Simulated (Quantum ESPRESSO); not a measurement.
# The states of the two spins in FeBO3, part 2 of 2

Aim: the densities of states of FeBO3 in the lowest state of several starts.

Quantum ESPRESSO 7.5; PBEsol; plane waves with GBRV 1.5 PBEsol potentials, no spin-orbit coupling.

So far, absolute magnetization (μB): step 2 (ground-state run) 8.28.

## 3. Projected density of states

Level of this step: PBEsol; plane waves with GBRV 1.5 PBEsol potentials, no spin-orbit coupling, projections on orthogonalised atomic orbitals (Quantum ESPRESSO).

File projwfc.in:

```
&PROJWFC
  prefix = 'pwscf'
  outdir = './tmp'
  filpdos = 'pdos'
  ngauss = 0
  degauss = 0.01
  DeltaE = 0.05
  Emin = -0.02
  Emax = 13.98
/
```

Started as:

```console
OMP_NUM_THREADS=1 mpirun -n 4 projwfc.x -nk 4 -in projwfc.in > projwfc.out
```

What it wrote:

```text
[banner, memory and clock lines left out]
Program PROJWFC v.7.5 starts

     [... lines left out ...]
     IMPORTANT: XC functional enforced from input :
     Exchange-correlation= PBESOL
                           (   1   4  10   8   0   0   0)
     Any further DFT definition will be discarded
     Please, verify this is what you really want

     G-vector sticks info

     Check: negative core charge=   -0.000027

     Gaussian broadening (read from input): ngauss,degauss=   0    0.010000

     Calling projwave ....

  Problem Sizes
  natomwfc =           58
  nbnd     =           54
  nkstot   =           80
  npwx     =         2617
  nkb      =          130

     Atomic states used for projection
     (read from pseudopotential files):

     state #   1: atom   1 (Fe1), wfc  1 (l=0 m= 1)
     state #   2: atom   1 (Fe1), wfc  2 (l=1 m= 1)
     state #   3: atom   1 (Fe1), wfc  2 (l=1 m= 2)
     state #   4: atom   1 (Fe1), wfc  2 (l=1 m= 3)
     state #   5: atom   1 (Fe1), wfc  3 (l=2 m= 1)
     state #   6: atom   1 (Fe1), wfc  3 (l=2 m= 2)
     state #   7: atom   1 (Fe1), wfc  3 (l=2 m= 3)
     state #   8: atom   1 (Fe1), wfc  3 (l=2 m= 4)
     state #   9: atom   1 (Fe1), wfc  3 (l=2 m= 5)
     state #  10: atom   1 (Fe1), wfc  4 (l=0 m= 1)
     state #  11: atom   1 (Fe1), wfc  5 (l=1 m= 1)
     state #  12: atom   1 (Fe1), wfc  5 (l=1 m= 2)
     state #  13: atom   1 (Fe1), wfc  5 (l=1 m= 3)
     state #  14: atom   2 (Fe2), wfc  1 (l=0 m= 1)
     state #  15: atom   2 (Fe2), wfc  2 (l=1 m= 1)
     state #  16: atom   2 (Fe2), wfc  2 (l=1 m= 2)
     state #  17: atom   2 (Fe2), wfc  2 (l=1 m= 3)
     state #  18: atom   2 (Fe2), wfc  3 (l=2 m= 1)
     state #  19: atom   2 (Fe2), wfc  3 (l=2 m= 2)
     state #  20: atom   2 (Fe2), wfc  3 (l=2 m= 3)
     state #  21: atom   2 (Fe2), wfc  3 (l=2 m= 4)
     state #  22: atom   2 (Fe2), wfc  3 (l=2 m= 5)
     state #  23: atom   2 (Fe2), wfc  4 (l=0 m= 1)
     state #  24: atom   2 (Fe2), wfc  5 (l=1 m= 1)
     state #  25: atom   2 (Fe2), wfc  5 (l=1 m= 2)
     state #  26: atom   2 (Fe2), wfc  5 (l=1 m= 3)
     state #  27: atom   3 (B  ), wfc  1 (l=0 m= 1)
     state #  28: atom   3 (B  ), wfc  2 (l=1 m= 1)
     state #  29: atom   3 (B  ), wfc  2 (l=1 m= 2)
     state #  30: atom   3 (B  ), wfc  2 (l=1 m= 3)
     state #  31: atom   4 (B  ), wfc  1 (l=0 m= 1)
     state #  32: atom   4 (B  ), wfc  2 (l=1 m= 1)
     state #  33: atom   4 (B  ), wfc  2 (l=1 m= 2)
     state #  34: atom   4 (B  ), wfc  2 (l=1 m= 3)
     state #  35: atom   5 (O  ), wfc  1 (l=0 m= 1)
     state #  36: atom   5 (O  ), wfc  2 (l=1 m= 1)
     state #  37: atom   5 (O  ), wfc  2 (l=1 m= 2)
     state #  38: atom   5 (O  ), wfc  2 (l=1 m= 3)
     state #  39: atom   6 (O  ), wfc  1 (l=0 m= 1)
     state #  40: atom   6 (O  ), wfc  2 (l=1 m= 1)
     state #  41: atom   6 (O  ), wfc  2 (l=1 m= 2)
     state #  42: atom   6 (O  ), wfc  2 (l=1 m= 3)
     state #  43: atom   7 (O  ), wfc  1 (l=0 m= 1)
     state #  44: atom   7 (O  ), wfc  2 (l=1 m= 1)
     state #  45: atom   7 (O  ), wfc  2 (l=1 m= 2)
     state #  46: atom   7 (O  ), wfc  2 (l=1 m= 3)
     state #  47: atom   8 (O  ), wfc  1 (l=0 m= 1)
     state #  48: atom   8 (O  ), wfc  2 (l=1 m= 1)
     state #  49: atom   8 (O  ), wfc  2 (l=1 m= 2)
     state #  50: atom   8 (O  ), wfc  2 (l=1 m= 3)
     state #  51: atom   9 (O  ), wfc  1 (l=0 m= 1)
     state #  52: atom   9 (O  ), wfc  2 (l=1 m= 1)
     state #  53: atom   9 (O  ), wfc  2 (l=1 m= 2)
     state #  54: atom   9 (O  ), wfc  2 (l=1 m= 3)
     state #  55: atom  10 (O  ), wfc  1 (l=0 m= 1)
     state #  56: atom  10 (O  ), wfc  2 (l=1 m= 1)
     state #  57: atom  10 (O  ), wfc  2 (l=1 m= 2)
     state #  58: atom  10 (O  ), wfc  2 (l=1 m= 3)

 [... projections of the bands left out ...]

Lowdin Charges:

     Atom #   1: total charge =  15.3067, s =  2.4273, p =  7.0404, d =  5.8391,
                 spin up      =   9.6614, s =  1.2228,
                 spin up      =   9.6614, p =  3.5274, pz=  1.1876, px=  1.1699, py=  1.1699,
                 spin up      =   9.6614, d =  4.9112, dz2=  0.9922, dxz=  0.9761, dyz=  0.9761, dx2-y2=  0.9834, dxy=  0.9834,
                 spin down    =   5.6453, s =  1.2045,
                 spin down    =   5.6453, p =  3.5130, pz=  1.1829, px=  1.1650, py=  1.1650,
                 spin down    =   5.6453, d =  0.9279, dz2=  0.1408, dxz=  0.2160, dyz=  0.2160, dx2-y2=  0.1775, dxy=  0.1775,
                 polarization =   4.0160, s =  0.0183, p =  0.0144, d =  3.9833,
     Atom #   2: total charge =  15.3067, s =  2.4273, p =  7.0404, d =  5.8390,
                 spin up      =   5.6453, s =  1.2045,
                 spin up      =   5.6453, p =  3.5130, pz=  1.1829, px=  1.1650, py=  1.1650,
                 spin up      =   5.6453, d =  0.9279, dz2=  0.1408, dxz=  0.2160, dyz=  0.2160, dx2-y2=  0.1775, dxy=  0.1775,
                 spin down    =   9.6614, s =  1.2228,
                 spin down    =   9.6614, p =  3.5274, pz=  1.1876, px=  1.1699, py=  1.1699,
                 spin down    =   9.6614, d =  4.9112, dz2=  0.9922, dxz=  0.9761, dyz=  0.9761, dx2-y2=  0.9834, dxy=  0.9834,
                 polarization =  -4.0160, s = -0.0183, p = -0.0144, d = -3.9833,
     Atom #   3: total charge =   2.4052, s =  0.5755, p =  1.8297, d =  0.0000,
                 spin up      =   1.2026, s =  0.2877,
                 spin up      =   1.2026, p =  0.9149, pz=  0.2621, px=  0.3264, py=  0.3264,
                 spin up      =   1.2026, d =  0.0000, dz2=  0.0000, dxz=  0.0000, dyz=  0.0000, dx2-y2=  0.0000, dxy=  0.0000,
                 spin down    =   1.2026, s =  0.2877,
                 spin down    =   1.2026, p =  0.9149, pz=  0.2621, px=  0.3264, py=  0.3264,
                 spin down    =   1.2026, d =  0.0000, dz2=  0.0000, dxz=  0.0000, dyz=  0.0000, dx2-y2=  0.0000, dxy=  0.0000,
                 polarization =  -0.0000, s = -0.0000, p = -0.0000, d =  0.0000,
     Atom #   4: total charge =   2.4052, s =  0.5755, p =  1.8297, d =  0.0000,
                 spin up      =   1.2026, s =  0.2877,
                 spin up      =   1.2026, p =  0.9149, pz=  0.2621, px=  0.3264, py=  0.3264,
                 spin up      =   1.2026, d =  0.0000, dz2=  0.0000, dxz=  0.0000, dyz=  0.0000, dx2-y2=  0.0000, dxy=  0.0000,
                 spin down    =   1.2026, s =  0.2877,
                 spin down    =   1.2026, p =  0.9149, pz=  0.2621, px=  0.3264, py=  0.3264,
                 spin down    =   1.2026, d =  0.0000, dz2=  0.0000, dxz=  0.0000, dyz=  0.0000, dx2-y2=  0.0000, dxy=  0.0000,
                 polarization =  -0.0000, s = -0.0000, p = -0.0000, d =  0.0000,
     Atom #   5: total charge =   6.3829, s =  1.5619, p =  4.8210, d =  0.0000,
                 spin up      =   3.1914, s =  0.7809,
                 spin up      =   3.1914, p =  2.4105, pz=  0.8098, px=  0.7712, py=  0.8295,
                 spin up      =   3.1914, d =  0.0000, dz2=  0.0000, dxz=  0.0000, dyz=  0.0000, dx2-y2=  0.0000, dxy=  0.0000,
                 spin down    =   3.1914, s =  0.7809,
                 spin down    =   3.1914, p =  2.4105, pz=  0.8098, px=  0.7712, py=  0.8295,
                 spin down    =   3.1914, d =  0.0000, dz2=  0.0000, dxz=  0.0000, dyz=  0.0000, dx2-y2=  0.0000, dxy=  0.0000,
                 polarization =   0.0000, s =  0.0000, p =  0.0000, d =  0.0000,
     Atom #   6: total charge =   6.3829, s =  1.5619, p =  4.8210, d =  0.0000,
                 spin up      =   3.1914, s =  0.7809,
                 spin up      =   3.1914, p =  2.4105, pz=  0.8098, px=  0.8228, py=  0.7779,
                 spin up      =   3.1914, d =  0.0000, dz2=  0.0000, dxz=  0.0000, dyz=  0.0000, dx2-y2=  0.0000, dxy=  0.0000,
                 spin down    =   3.1914, s =  0.7809,
                 spin down    =   3.1914, p =  2.4105, pz=  0.8098, px=  0.8071, py=  0.7936,
                 spin down    =   3.1914, d =  0.0000, dz2=  0.0000, dxz=  0.0000, dyz=  0.0000, dx2-y2=  0.0000, dxy=  0.0000,
                 polarization =   0.0000, s =  0.0000, p =  0.0000, d =  0.0000,
     Atom #   7: total charge =   6.3829, s =  1.5619, p =  4.8210, d =  0.0000,
                 spin up      =   3.1914, s =  0.7809,
                 spin up      =   3.1914, p =  2.4105, pz=  0.8098, px=  0.8071, py=  0.7936,
                 spin up      =   3.1914, d =  0.0000, dz2=  0.0000, dxz=  0.0000, dyz=  0.0000, dx2-y2=  0.0000, dxy=  0.0000,
                 spin down    =   3.1914, s =  0.7809,
                 spin down    =   3.1914, p =  2.4105, pz=  0.8098, px=  0.8228, py=  0.7779,
                 spin down    =   3.1914, d =  0.0000, dz2=  0.0000, dxz=  0.0000, dyz=  0.0000, dx2-y2=  0.0000, dxy=  0.0000,
                 polarization =   0.0000, s =  0.0000, p =  0.0000, d =  0.0000,
     Atom #   8: total charge =   6.3829, s =  1.5619, p =  4.8210, d =  0.0000,
                 spin up      =   3.1914, s =  0.7809,
                 spin up      =   3.1914, p =  2.4105, pz=  0.8098, px=  0.7712, py=  0.8295,
                 spin up      =   3.1914, d =  0.0000, dz2=  0.0000, dxz=  0.0000, dyz=  0.0000, dx2-y2=  0.0000, dxy=  0.0000,
                 spin down    =   3.1914, s =  0.7809,
                 spin down    =   3.1914, p =  2.4105, pz=  0.8098, px=  0.7712, py=  0.8295,
                 spin down    =   3.1914, d =  0.0000, dz2=  0.0000, dxz=  0.0000, dyz=  0.0000, dx2-y2=  0.0000, dxy=  0.0000,
                 polarization =   0.0000, s =  0.0000, p =  0.0000, d =  0.0000,
     Atom #   9: total charge =   6.3829, s =  1.5619, p =  4.8210, d =  0.0000,
                 spin up      =   3.1914, s =  0.7809,
                 spin up      =   3.1914, p =  2.4105, pz=  0.8098, px=  0.8228, py=  0.7779,
                 spin up      =   3.1914, d =  0.0000, dz2=  0.0000, dxz=  0.0000, dyz=  0.0000, dx2-y2=  0.0000, dxy=  0.0000,
                 spin down    =   3.1914, s =  0.7809,
                 spin down    =   3.1914, p =  2.4105, pz=  0.8098, px=  0.8071, py=  0.7936,
                 spin down    =   3.1914, d =  0.0000, dz2=  0.0000, dxz=  0.0000, dyz=  0.0000, dx2-y2=  0.0000, dxy=  0.0000,
                 polarization =   0.0000, s =  0.0000, p =  0.0000, d =  0.0000,
     Atom #  10: total charge =   6.3829, s =  1.5619, p =  4.8210, d =  0.0000,
                 spin up      =   3.1914, s =  0.7809,
                 spin up      =   3.1914, p =  2.4105, pz=  0.8098, px=  0.8071, py=  0.7936,
                 spin up      =   3.1914, d =  0.0000, dz2=  0.0000, dxz=  0.0000, dyz=  0.0000, dx2-y2=  0.0000, dxy=  0.0000,
                 spin down    =   3.1914, s =  0.7809,
                 spin down    =   3.1914, p =  2.4105, pz=  0.8098, px=  0.8228, py=  0.7779,
                 spin down    =   3.1914, d =  0.0000, dz2=  0.0000, dxz=  0.0000, dyz=  0.0000, dx2-y2=  0.0000, dxy=  0.0000,
                 polarization =   0.0000, s =  0.0000, p =  0.0000, d =  0.0000,
     Spilling Parameter:   0.0038
```

The job ended after 3.2 s (4 MPI ranks of AMD EPYC 9R14 (Zen 4), shared host; peak memory 0.42 GiB).

The density of states has structure finer than the step of the table below, so its rows give means over 1 eV, whole bins alone (the curve runs from -9.00 to 5.05 eV). Peaks (eV: height): up -3.8: 5.13, -0.7: 4.12, 0.6: 7.46, 2.2: 6.81; down -3.8: 5.13, -0.7: 4.12, 0.6: 7.46, 2.2: 6.81; Fe1 d up -5.3: 0.946, -3.8: 2.4, -0.7: 1.55; Fe1 d down 0.6: 6.34, 2.2: 4.87; Fe2 d up 0.6: 6.34, 2.2: 4.87.

Gaussian broadening of 0.136 eV on the SCF mesh. Table of density of states by energy, zero at the Fermi level; means over each step; 7 of 10 lines; values in states/eV/cell:

```
energy (eV)      up    down  Fe1 d up  Fe1 d down  Fe2 d up  Fe2 d down  B3 p up
         -8    1.54    1.54     0.106      0.0223    0.0223       0.106   0.0270
         -7    3.46    3.46     0.343      0.0665    0.0665       0.343    0.188
         -6    2.83    2.83     0.439      0.0754    0.0754       0.439    0.140
         -5    2.45    2.45     0.662      0.0944    0.0944       0.662   0.0512
         -4    4.18    4.18      1.68       0.189     0.189        1.68   0.0439
         -3    3.25    3.25     0.594       0.127     0.127       0.594   0.0317
         -2    3.04    3.04     0.303       0.146     0.146       0.303   0.0352
         -1    2.08    2.08     0.701       0.180     0.180       0.701   0.0100
          0   0.533   0.533    0.0629       0.327     0.327      0.0628  0.00194
          1    2.63    2.63    0.0442        2.22      2.22      0.0442  0.00943
          2    1.96    1.96    0.0151        1.40      1.40      0.0151   0.0236
          3  0.0417  0.0417    5.3e-4      0.0294    0.0294      5.3e-4   2.8e-4
          4       0       0         0           0         0           0        0
```

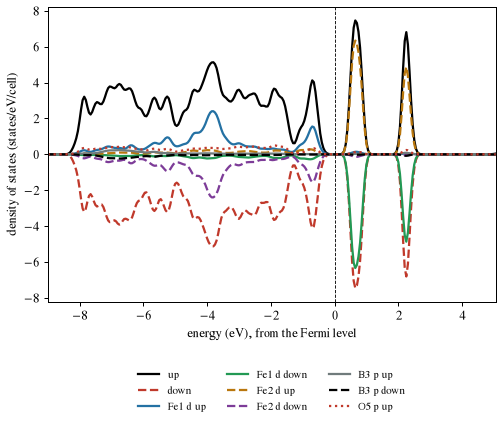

Density of states against energy. Down spins are drawn negative.

## 4. Results

```json
{
 "state": "antiferromagnetic",
 "largest moment in a sphere": "3.70 μB"
}
```

What this shows: The most distinct maxima of the density of states (up) lie at -6.75, -3.80, -0.70, 0.65 and 2.25 eV, the highest at 0.646 eV. These are Kohn–Sham states without spin–orbit coupling, on the mesh of the self-consistent run. The moments are opposed on like sites, so the totals of the two spins are equal and the projections on single atoms show the splitting. No Hubbard term acts here. In such compounds local and semilocal functionals without one often delocalise the d electrons, and can shrink or lose moments and miss the size, sign and order of the couplings.

[Logs and program files are shortened in this print: banners, set-up blocks, solver, clock and traceback lines can be left out without a mark of their own.]

[Logs are printed without paths, hosts, clocks, repeated set-up lines and the standing remarks that a program may print on its own settings, such as how far it seeks lower states.]

[Hosts, paths, dates, database ids (printed as entryN), source tags and the programs' standing remarks are cut or masked in the printed files.]

[Where a cell is said to come from a database of computed structures, the database is the Materials Project.]
